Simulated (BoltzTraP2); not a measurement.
# CeO₂: Seebeck coefficient across the gap

CeO₂ in the cubic space group Fm3̄m, with a = 5.464 Å. Bands from the unnamed code with PBE and spin–orbit coupling, interpolated and summed by BoltzTraP2 with a constant relaxation time.

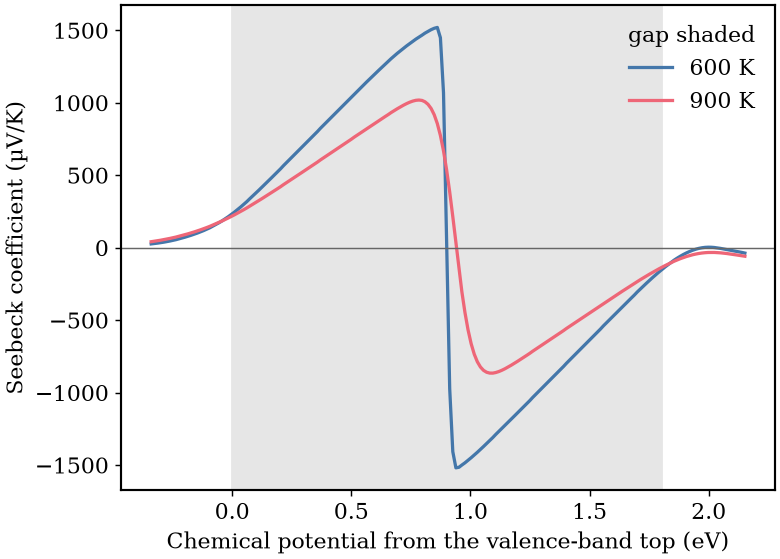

At 600 K S reaches 1521 µV/K on the hole side of the gap and −1518 µV/K on the electron side. The rule of Goldsmid and Sharp, E_g ≈ 2e|S|T at the largest |S|, gives 1.83 eV; the gap of these bands is 1.80 eV. PBE tends to make gaps too small, and the peaks with them.

Unless a measurement is named, the values are calculated.

Wall times in the study that this comes from, which may hold more runs than are used here (PBE, spin-orbit, CeO2, 3 atoms), all on 2 threads of AMD EPYC 9R45 (Zen 5), shared host:

| program | run | k-mesh | cutoff | dense mesh | wall time |
| --- | --- | --- | --- | --- | --- |
| unnamed code | SCF | 10×10×10 | 420 eV | – | 4.4 s |
| unnamed code | SCF, dense-mesh levels and bands, from a saved state | 10×10×10 | 420 eV | 16×16×16 | 11 s |
| BoltzTraP2 | BoltzTraP2 interpolation and integration | – | – | 16×16×16 | 3.9 s |
